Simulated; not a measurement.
# Magnetic order in a calculation of CrN

CrN, trigonal, space group R3̄m (No. 166). Collinear spins, PBEsol+U. Red arrows stand for moments up, blue ones for moments down; the arrows' direction in space is only a way to draw them. Other atoms are drawn small. Thin lines mark a cell that repeats in the calculation.

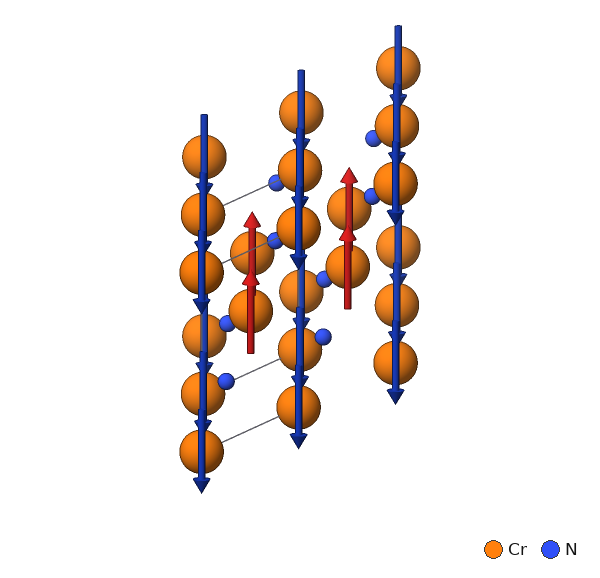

The Cr atoms carry 2.45 μB each, as the program attributes them to the atoms. Counted once each, as many moments point up as down, so the order is antiferromagnetic; the picture shows some atoms more than once. Seen from any one Cr atom, all six Cr at 2.87 Å are antiparallel; all six Cr at 3.01 Å are parallel; all six Cr at 4.16 Å are antiparallel. Whether this order is the lowest in energy takes runs of other orders to tell.

Run time: 14 s on 2 threads of Arm Neoverse V2, shared host (SCF, PBEsol+U, spin-polarised, CrN, 4 atoms, k-mesh 12×12×12, cutoff 420 eV).
